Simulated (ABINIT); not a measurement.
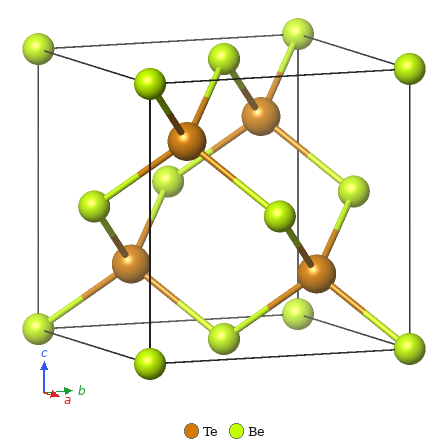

System: BeTe, space group F-43m (No. 216). The picture shows the conventional cell.

Input file:
```
# Datasets: one volume each
ndtset 7
getwfk -1
scalecart1 3*0.9795861087
scalecart2 3*0.9864848297
scalecart3 3*0.9932883884
scalecart4 3*1.0000000000
scalecart5 3*1.0066227096
scalecart6 3*1.0131594038
scalecart7 3*1.0196128224

# Pseudopotentials
pp_dirpath "./"
pseudos "Te.LDA_PW-JTH.xml, Be.LDA_PW-JTH.xml"

# Structure
acell 3*1.0 Angstrom
rprim
     0.0000000000     2.7700000000     2.7700000000
     2.7700000000     0.0000000000     2.7700000000
     2.7700000000     2.7700000000     0.0000000000
ntypat 2
znucl 52 4
natom 2
typat 1 2
xred
     0.7500000000     0.7500000000     0.7500000000
     0.0000000000     0.0000000000     0.0000000000

# Plane-wave basis
ecut 15.0
pawecutdg 30.0

# k points
kptopt 1
ngkpt 8 8 8
nshiftk 1
shiftk 0.0 0.0 0.0

# Exchange and correlation
ixc 7

# Bands and occupations
nband 9
occopt 3
tsmear 0.00183747

# SCF cycle
nstep 100
tolvrs 1.0e-9

# Output
iomode 3
prtwf 1
prtden 0
prteig 0
prtebands 0
```

Command:
```bash
abinit run.abi > log 2>&1
```

Calculation (ABINIT 10.8.3): plane-wave DFT, no spin polarisation; energies at scaled volumes of the given cell, shape and fractions fixed, counted from the fit's minimum, third-order Birch-Murnaghan fit. Level: LDA.

- k mesh: 8×8×8
- occupations: Fermi–Dirac
- smearing width: 0.05 eV
- potentials: JTH PAW LDA v2.0
- wave cutoff: 408.2 eV
- program settings: ecut fine grid 816.342 eV

Describe the result: the energy against volume. The volume takes the values 19.98, 20.40, 20.83, 21.25, 21.68, 22.10, 22.53 Å³/atom.

A third-order Birch–Murnaghan fit gives V0 = 21.48 Å³/atom, B0 = 63.4 GPa and B′ = 4.6. The energy is 23.64 meV/atom at volume 19.98 Å³/atom and 9.30 meV/atom at 22.53 Å³/atom; the lowest computed point is at volume 21.68 Å³/atom (0.28 meV/atom).

```
volume (Å³/atom)  energy (meV/atom)
           19.98              23.64
           20.40              11.84
           20.83               3.92
           21.25               0.56
           21.68               0.28
           22.10               3.54
           22.53               9.30
```

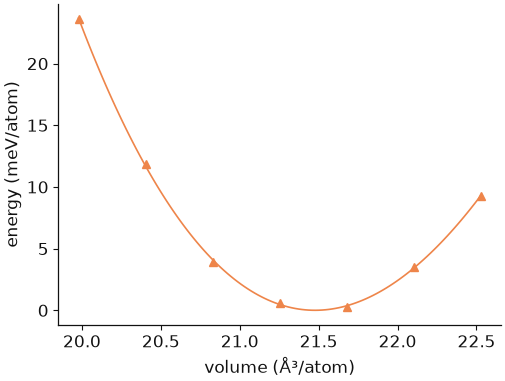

Note: pressures at fixed basis lie under the slope of the energies; the cutoff is too low for a sound stress, which is left out.

The LDA equation of state behind this (2 atoms in its input) needed 42 s of wall time on one thread of Intel Xeon Platinum 8259CL (Skylake/Cascade Lake). The host was shared, so the time is rough.
